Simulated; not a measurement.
**SiNH₅ (singlet): HSE06, B2PLYP, RKS PBE0 over a scan of the distance N1–H4 along a hydrogen transfer, cc-pVDZ**

Aim: run SiNH₅ (singlet) with these functionals over a scan of the distance N1–H4 along a hydrogen transfer, and hold them against the top wave-function level at the same points.

The runs use an electronic-structure code, Gaussian basis; cc-pVDZ, all electrons in the functionals, frozen cores in the correlation of double hybrids and RPA.

Plan: HSE06, B2PLYP, RKS PBE0, at 0.942 Å; 1.012 Å; 1.067 Å; 1.121 Å; 1.176 Å; 1.230 Å; 1.284 Å; 1.339 Å; 1.393 Å.

3 further runs of the same task are left out: 2 that didn't finish, 1 set aside as unsound or not needed.

**1. The geometry**

The geometry derives from fragments relaxed apart (PBE0/def2-TZVP) and kept rigid, so it is no stationary point. A hydrogen atom is moved between rigid fragments.

7 atoms, charge 0, spin multiplicity 1.

Atoms are counted from 1 here; the program's logs count them from 0.

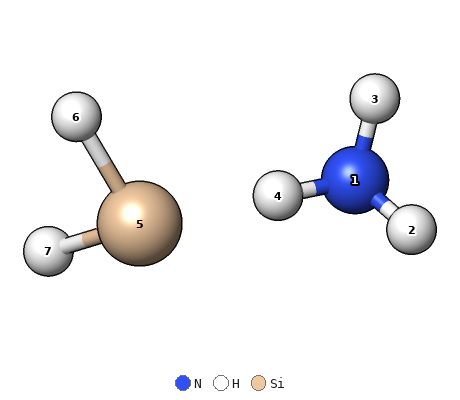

The geometry (nitrogen blue, hydrogen white, silicon light orange); atoms are numbered from 1 in the order of the file.

No dispersion term is added. HSE06 is the plane-wave form.

The geometry shown and the zero of energy belong to the point 1.012 Å. The yardstick, UCCSD(T), and other wave-function levels (R restricted, U unrestricted, valence and pair active spaces) come from earlier runs.

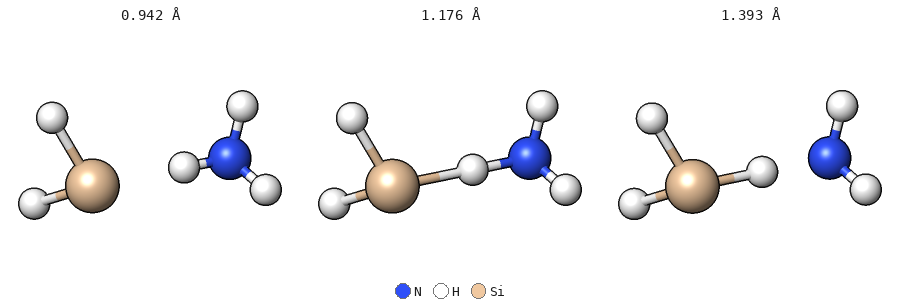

Three points of the scan; sticks are drawn by distance.

**2. HSE06, 0.942 Å**

File in.yaml:

```yaml
crystal:
  periodic: [false, false, false]
  atoms:
    - {symbol: N, position_ang: [-1.842945, 0.025300, -0.018825]}
    - {symbol: H, position_ang: [-2.140225, 0.993134, -0.018825]}
    - {symbol: H, position_ang: [-2.140224, -0.376999, 0.861435]}
    - {symbol: H, position_ang: [-0.900945, 0.025300, -0.018825]}
    - {symbol: Si, position_ang: [0.990055, 0.025300, -0.018825]}
    - {symbol: H, position_ang: [1.602236, -0.848984, 1.071187]}
    - {symbol: H, position_ang: [1.602235, -0.848984, -1.108837]}
basis:
  gaussian: {orbitals: cc-pVDZ}
magnetization: {spin_polarized: true, initial_magnetization: 0}
hamiltonian: {xc: {name: HSE06}}
```

On the command line:

```sh
dft run in.yaml --threads 1 --pin off --events-out ev --progress --plain --max-ram 2393MiB
```

Standard output, cut to the lines that bear on the results:

```text
Functional definition: HSE06
  name "HSE06"
  cite "Heyd, Scuseria & Ernzerhof, J. Chem. Phys. 118, 8207 (2003) doi:10.1063/1.1564060"
  cite "Krukau, Vydrov, Izmaylov & Scuseria, J. Chem. Phys. 125, 224106 (2006) doi:10.1063/1.2404663"
  cite "Heyd & Scuseria, J. Chem. Phys. 120, 7274 (2004) doi:10.1063/1.1668634"
  cite "Ernzerhof & Perdew, J. Chem. Phys. 109, 3313 (1998) doi:10.1063/1.476928"
  cite "Perdew, Burke & Ernzerhof, Phys. Rev. Lett. 77, 3865 (1996) doi:10.1103/PhysRevLett.77.3865"
  parent pbe
[...]
  # The whole range is PBE's own exchange, as in plane waves. The composition of these papers is wPBEh.
[...]
533 factors; integrals over basis functions are off by at most 1.3e-3 eV
62 factors; integrals over basis functions are off by at most 1.0e-6 eV
[...]
mean field -9440.50791455 eV, -346.9322668537 hartree, gradient 3.4e-6 eV, S^2 0.000000; 1 other end points of the search recorded, 0 dependent functions left out
reference -9440.50794819 eV, -346.9322680900 hartree; 13, 13 occupied and 44, 44 virtual orbitals, 533 factors
Total energy: -9440.50794819 eV, -346.9322680900 hartree
```

Run time: 3.1 s. Hardware: 1 thread of Arm Neoverse V2, shared host.

From the report: ⟨S²⟩ of the determinant 0.000 (pure singlet: 0.00).

**3. HSE06, 1.012 Å**

File in.yaml:

```yaml
crystal:
  periodic: [false, false, false]
  atoms:
    - {symbol: N, position_ang: [-1.844452, 0.025300, -0.018825]}
    - {symbol: H, position_ang: [-2.141731, 0.993134, -0.018825]}
    - {symbol: H, position_ang: [-2.141731, -0.376999, 0.861435]}
    - {symbol: H, position_ang: [-0.831991, 0.025300, -0.018825]}
    - {symbol: Si, position_ang: [0.988548, 0.025300, -0.018825]}
    - {symbol: H, position_ang: [1.600729, -0.848984, 1.071187]}
    - {symbol: H, position_ang: [1.600729, -0.848984, -1.108837]}
basis:
  gaussian: {orbitals: cc-pVDZ}
magnetization: {spin_polarized: true, initial_magnetization: 0}
hamiltonian: {xc: {name: HSE06}}
```

The command is unchanged.

Standard output, cut to the lines that bear on the results:

```text
Functional definition: HSE06
  name "HSE06"
  cite "Heyd, Scuseria & Ernzerhof, J. Chem. Phys. 118, 8207 (2003) doi:10.1063/1.1564060"
  cite "Krukau, Vydrov, Izmaylov & Scuseria, J. Chem. Phys. 125, 224106 (2006) doi:10.1063/1.2404663"
  cite "Heyd & Scuseria, J. Chem. Phys. 120, 7274 (2004) doi:10.1063/1.1668634"
  cite "Ernzerhof & Perdew, J. Chem. Phys. 109, 3313 (1998) doi:10.1063/1.476928"
[...]
533 factors; integrals over basis functions are off by at most 1.3e-3 eV
62 factors; integrals over basis functions are off by at most 1.0e-6 eV
[...]
mean field -9440.63847224 eV, -346.9370647602 hartree, gradient 4.4e-6 eV, S^2 0.000000; 1 other end points of the search recorded, 0 dependent functions left out
reference -9440.63850585 eV, -346.9370659953 hartree; 13, 13 occupied and 44, 44 virtual orbitals, 533 factors
Total energy: -9440.63850585 eV, -346.9370659953 hartree
```

Run time: 3.2 s. Hardware: 1 thread of Arm Neoverse V2, shared host.

From the report: ⟨S²⟩ of the determinant 0.000 (pure singlet: 0.00).

**4. HSE06, 1.067 Å**

File in.yaml:

```yaml
crystal:
  periodic: [false, false, false]
  atoms:
    - {symbol: N, position_ang: [-1.845618, 0.025300, -0.018825]}
    - {symbol: H, position_ang: [-2.142898, 0.993134, -0.018825]}
    - {symbol: H, position_ang: [-2.142897, -0.376999, 0.861435]}
    - {symbol: H, position_ang: [-0.778618, 0.025300, -0.018825]}
    - {symbol: Si, position_ang: [0.987382, 0.025300, -0.018825]}
    - {symbol: H, position_ang: [1.599562, -0.848984, 1.071187]}
    - {symbol: H, position_ang: [1.599562, -0.848984, -1.108837]}
basis:
  gaussian: {orbitals: cc-pVDZ}
magnetization: {spin_polarized: true, initial_magnetization: 0}
hamiltonian: {xc: {name: HSE06}}
```

Launched as before.

Standard output, cut to the lines that bear on the results:

```text
Functional definition: HSE06
  name "HSE06"
  cite "Heyd, Scuseria & Ernzerhof, J. Chem. Phys. 118, 8207 (2003) doi:10.1063/1.1564060"
  cite "Krukau, Vydrov, Izmaylov & Scuseria, J. Chem. Phys. 125, 224106 (2006) doi:10.1063/1.2404663"
  cite "Heyd & Scuseria, J. Chem. Phys. 120, 7274 (2004) doi:10.1063/1.1668634"
  cite "Ernzerhof & Perdew, J. Chem. Phys. 109, 3313 (1998) doi:10.1063/1.476928"
[...]
532 factors; integrals over basis functions are off by at most 1.4e-3 eV
62 factors; integrals over basis functions are off by at most 1.0e-6 eV
[...]
mean field -9440.58241934 eV, -346.9350048541 hartree, gradient 4.5e-6 eV, S^2 0.000000; 1 other end points of the search recorded, 0 dependent functions left out
reference -9440.58245293 eV, -346.9350060886 hartree; 13, 13 occupied and 44, 44 virtual orbitals, 532 factors
Total energy: -9440.58245293 eV, -346.9350060886 hartree
```

Run time: 3.1 s. Hardware: 1 thread of Arm Neoverse V2, shared host.

From the report: ⟨S²⟩ of the determinant 0.000 (pure singlet: 0.00).

From 1.012 Å: +1.3 kcal/mol.

**5. HSE06, 1.121 Å**

File in.yaml:

```yaml
crystal:
  periodic: [false, false, false]
  atoms:
    - {symbol: N, position_ang: [-1.846773, 0.025300, -0.018825]}
    - {symbol: H, position_ang: [-2.144053, 0.993134, -0.018825]}
    - {symbol: H, position_ang: [-2.144052, -0.376999, 0.861435]}
    - {symbol: H, position_ang: [-0.725773, 0.025300, -0.018825]}
    - {symbol: Si, position_ang: [0.986227, 0.025300, -0.018825]}
    - {symbol: H, position_ang: [1.598408, -0.848984, 1.071187]}
    - {symbol: H, position_ang: [1.598407, -0.848984, -1.108837]}
basis:
  gaussian: {orbitals: cc-pVDZ}
magnetization: {spin_polarized: true, initial_magnetization: 0}
hamiltonian: {xc: {name: HSE06}}
```

The command is unchanged.

Standard output, cut to the lines that bear on the results:

```text
Functional definition: HSE06
  name "HSE06"
  cite "Heyd, Scuseria & Ernzerhof, J. Chem. Phys. 118, 8207 (2003) doi:10.1063/1.1564060"
  cite "Krukau, Vydrov, Izmaylov & Scuseria, J. Chem. Phys. 125, 224106 (2006) doi:10.1063/1.2404663"
  cite "Heyd & Scuseria, J. Chem. Phys. 120, 7274 (2004) doi:10.1063/1.1668634"
  cite "Ernzerhof & Perdew, J. Chem. Phys. 109, 3313 (1998) doi:10.1063/1.476928"
[...]
534 factors; integrals over basis functions are off by at most 1.3e-3 eV
62 factors; integrals over basis functions are off by at most 1.0e-6 eV
[...]
mean field -9440.43833546 eV, -346.9297098691 hartree, gradient 3.4e-6 eV, S^2 0.000000; 1 other end points of the search recorded, 0 dependent functions left out
reference -9440.43836904 eV, -346.9297111034 hartree; 13, 13 occupied and 44, 44 virtual orbitals, 534 factors
Total energy: -9440.43836904 eV, -346.9297111034 hartree
```

Wall time 3.5 s (1 thread of Arm Neoverse V2, shared host).

From the report: ⟨S²⟩ of the determinant 0.000 (pure singlet: 0.00).

From 1.012 Å: +4.6 kcal/mol.

**6. HSE06, 1.176 Å**

File in.yaml:

```yaml
crystal:
  periodic: [false, false, false]
  atoms:
    - {symbol: N, position_ang: [-1.847949, 0.025300, -0.018825]}
    - {symbol: H, position_ang: [-2.145229, 0.993134, -0.018825]}
    - {symbol: H, position_ang: [-2.145228, -0.376999, 0.861435]}
    - {symbol: H, position_ang: [-0.671949, 0.025300, -0.018825]}
    - {symbol: Si, position_ang: [0.985051, 0.025300, -0.018825]}
    - {symbol: H, position_ang: [1.597231, -0.848984, 1.071187]}
    - {symbol: H, position_ang: [1.597231, -0.848984, -1.108837]}
basis:
  gaussian: {orbitals: cc-pVDZ}
magnetization: {spin_polarized: true, initial_magnetization: 0}
hamiltonian: {xc: {name: HSE06}}
```

Launched as before.

Standard output, cut to the lines that bear on the results:

```text
Functional definition: HSE06
  name "HSE06"
  cite "Heyd, Scuseria & Ernzerhof, J. Chem. Phys. 118, 8207 (2003) doi:10.1063/1.1564060"
  cite "Krukau, Vydrov, Izmaylov & Scuseria, J. Chem. Phys. 125, 224106 (2006) doi:10.1063/1.2404663"
  cite "Heyd & Scuseria, J. Chem. Phys. 120, 7274 (2004) doi:10.1063/1.1668634"
  cite "Ernzerhof & Perdew, J. Chem. Phys. 109, 3313 (1998) doi:10.1063/1.476928"
[...]
534 factors; integrals over basis functions are off by at most 1.3e-3 eV
62 factors; integrals over basis functions are off by at most 1.0e-6 eV
[...]
mean field -9440.23364918 eV, -346.9221877871 hartree, gradient 1.2e-5 eV, S^2 0.097470; 4 other end points of the search recorded, 0 dependent functions left out
reference -9440.23368301 eV, -346.9221890304 hartree; 13, 13 occupied and 44, 44 virtual orbitals, 534 factors
Total energy: -9440.23368301 eV, -346.9221890304 hartree
```

Run time: 5.5 s. Hardware: 1 thread of Arm Neoverse V2, shared host.

From the report: ⟨S²⟩ of the determinant 0.097 (pure singlet: 0.00).

From 1.012 Å: +9.3 kcal/mol.

**7. HSE06, 1.230 Å**

File in.yaml:

```yaml
crystal:
  periodic: [false, false, false]
  atoms:
    - {symbol: N, position_ang: [-1.849104, 0.025300, -0.018825]}
    - {symbol: H, position_ang: [-2.146384, 0.993134, -0.018825]}
    - {symbol: H, position_ang: [-2.146383, -0.376999, 0.861435]}
    - {symbol: H, position_ang: [-0.619104, 0.025300, -0.018825]}
    - {symbol: Si, position_ang: [0.983896, 0.025300, -0.018825]}
    - {symbol: H, position_ang: [1.596076, -0.848984, 1.071187]}
    - {symbol: H, position_ang: [1.596076, -0.848984, -1.108837]}
basis:
  gaussian: {orbitals: cc-pVDZ}
magnetization: {spin_polarized: true, initial_magnetization: 0}
hamiltonian: {xc: {name: HSE06}}
```

Same command.

Standard output, cut to the lines that bear on the results:

```text
Functional definition: HSE06
  name "HSE06"
  cite "Heyd, Scuseria & Ernzerhof, J. Chem. Phys. 118, 8207 (2003) doi:10.1063/1.1564060"
  cite "Krukau, Vydrov, Izmaylov & Scuseria, J. Chem. Phys. 125, 224106 (2006) doi:10.1063/1.2404663"
  cite "Heyd & Scuseria, J. Chem. Phys. 120, 7274 (2004) doi:10.1063/1.1668634"
  cite "Ernzerhof & Perdew, J. Chem. Phys. 109, 3313 (1998) doi:10.1063/1.476928"
[...]
534 factors; integrals over basis functions are off by at most 1.3e-3 eV
62 factors; integrals over basis functions are off by at most 1.0e-6 eV
[...]
mean field -9440.00606165 eV, -346.9138240997 hartree, gradient 2.2e-5 eV, S^2 0.240566; 3 other end points of the search recorded, 0 dependent functions left out
reference -9440.00609567 eV, -346.9138253498 hartree; 13, 13 occupied and 44, 44 virtual orbitals, 534 factors
Total energy: -9440.00609567 eV, -346.9138253498 hartree
```

It took 4.3 s on 1 thread of Arm Neoverse V2, shared host.

From the report: ⟨S²⟩ of the determinant 0.241 (pure singlet: 0.00).

From 1.012 Å: +14.6 kcal/mol.

**8. HSE06, 1.284 Å**

File in.yaml:

```yaml
crystal:
  periodic: [false, false, false]
  atoms:
    - {symbol: N, position_ang: [-1.850259, 0.025300, -0.018825]}
    - {symbol: H, position_ang: [-2.147538, 0.993134, -0.018825]}
    - {symbol: H, position_ang: [-2.147538, -0.376999, 0.861435]}
    - {symbol: H, position_ang: [-0.566259, 0.025300, -0.018825]}
    - {symbol: Si, position_ang: [0.982741, 0.025300, -0.018825]}
    - {symbol: H, position_ang: [1.594922, -0.848984, 1.071187]}
    - {symbol: H, position_ang: [1.594922, -0.848984, -1.108837]}
basis:
  gaussian: {orbitals: cc-pVDZ}
magnetization: {spin_polarized: true, initial_magnetization: 0}
hamiltonian: {xc: {name: HSE06}}
```

Same command.

Standard output, cut to the lines that bear on the results:

```text
Functional definition: HSE06
  name "HSE06"
  cite "Heyd, Scuseria & Ernzerhof, J. Chem. Phys. 118, 8207 (2003) doi:10.1063/1.1564060"
  cite "Krukau, Vydrov, Izmaylov & Scuseria, J. Chem. Phys. 125, 224106 (2006) doi:10.1063/1.2404663"
  cite "Heyd & Scuseria, J. Chem. Phys. 120, 7274 (2004) doi:10.1063/1.1668634"
  cite "Ernzerhof & Perdew, J. Chem. Phys. 109, 3313 (1998) doi:10.1063/1.476928"
[...]
534 factors; integrals over basis functions are off by at most 1.3e-3 eV
62 factors; integrals over basis functions are off by at most 1.0e-6 eV
[...]
mean field -9439.77272545 eV, -346.9052491524 hartree, gradient 2.3e-5 eV, S^2 0.391808; 3 other end points of the search recorded, 0 dependent functions left out
reference -9439.77275962 eV, -346.9052504083 hartree; 13, 13 occupied and 44, 44 virtual orbitals, 534 factors
Total energy: -9439.77275962 eV, -346.9052504083 hartree
```

It took 3.9 s on 1 thread of Arm Neoverse V2, shared host.

From the report: ⟨S²⟩ of the determinant 0.392 (pure singlet: 0.00).

From 1.012 Å: +20.0 kcal/mol.

**9. HSE06, 1.339 Å**

File in.yaml:

```yaml
crystal:
  periodic: [false, false, false]
  atoms:
    - {symbol: N, position_ang: [-1.851435, 0.025300, -0.018825]}
    - {symbol: H, position_ang: [-2.148715, 0.993134, -0.018825]}
    - {symbol: H, position_ang: [-2.148714, -0.376999, 0.861435]}
    - {symbol: H, position_ang: [-0.512435, 0.025300, -0.018825]}
    - {symbol: Si, position_ang: [0.981565, 0.025300, -0.018825]}
    - {symbol: H, position_ang: [1.593745, -0.848984, 1.071187]}
    - {symbol: H, position_ang: [1.593745, -0.848984, -1.108837]}
basis:
  gaussian: {orbitals: cc-pVDZ}
magnetization: {spin_polarized: true, initial_magnetization: 0}
hamiltonian: {xc: {name: HSE06}}
```

Launched as before.

Standard output, cut to the lines that bear on the results:

```text
Functional definition: HSE06
  name "HSE06"
  cite "Heyd, Scuseria & Ernzerhof, J. Chem. Phys. 118, 8207 (2003) doi:10.1063/1.1564060"
  cite "Krukau, Vydrov, Izmaylov & Scuseria, J. Chem. Phys. 125, 224106 (2006) doi:10.1063/1.2404663"
  cite "Heyd & Scuseria, J. Chem. Phys. 120, 7274 (2004) doi:10.1063/1.1668634"
  cite "Ernzerhof & Perdew, J. Chem. Phys. 109, 3313 (1998) doi:10.1063/1.476928"
[...]
534 factors; integrals over basis functions are off by at most 1.3e-3 eV
62 factors; integrals over basis functions are off by at most 1.0e-6 eV
[...]
mean field -9439.53927632 eV, -346.8966700551 hartree, gradient 2.2e-5 eV, S^2 0.533812; 4 other end points of the search recorded, 0 dependent functions left out
reference -9439.53931064 eV, -346.8966713165 hartree; 13, 13 occupied and 44, 44 virtual orbitals, 534 factors
Total energy: -9439.53931064 eV, -346.8966713165 hartree
```

Wall time 5.5 s (1 thread of Arm Neoverse V2, shared host).

From the report: ⟨S²⟩ of the determinant 0.534 (pure singlet: 0.00). The determinant is far from a pure spin state, so its energy mixes those of several spin states (harmless only where they are near-degenerate, as at dissociation).

From 1.012 Å: +25.3 kcal/mol.

(Continued in part 2 of 3.)
